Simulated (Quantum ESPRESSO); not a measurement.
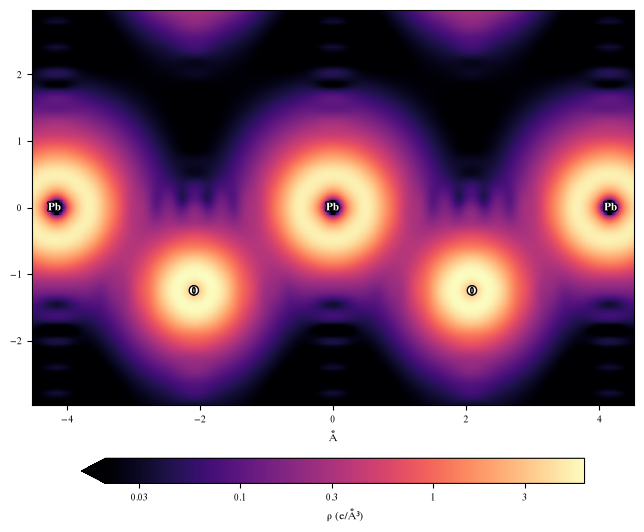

Figure. PbO. Valence electron density on the (100) plane of the conventional cell.

Space group P4/nmm; not relaxed (largest force 1.3 eV/Å); computed pressure about −7 GPa in this cell.

Method: Quantum ESPRESSO Kohn-Sham DFT of a periodic cell, revPBE with D3(BJ), spin-orbit coupling, PseudoDojo 0.4 FR PBEsol standard (Quantum ESPRESSO).

The density is the valence pseudo-density of a pseudopotential calculation; it isn't the true density close to the nuclei.

> Describe what can be read from this map.

The section cuts through Pb and O sites. Pb–O (2.44 Å): ρ is about 0.36 e/Å³ halfway. The density dies away to nearly zero in the voids.

Cost: the Quantum ESPRESSO run behind this (4 atoms in its input) needed 7.5 min on one thread of Arm Neoverse V1. The host was shared with other jobs. The version of Quantum ESPRESSO was 7.5.
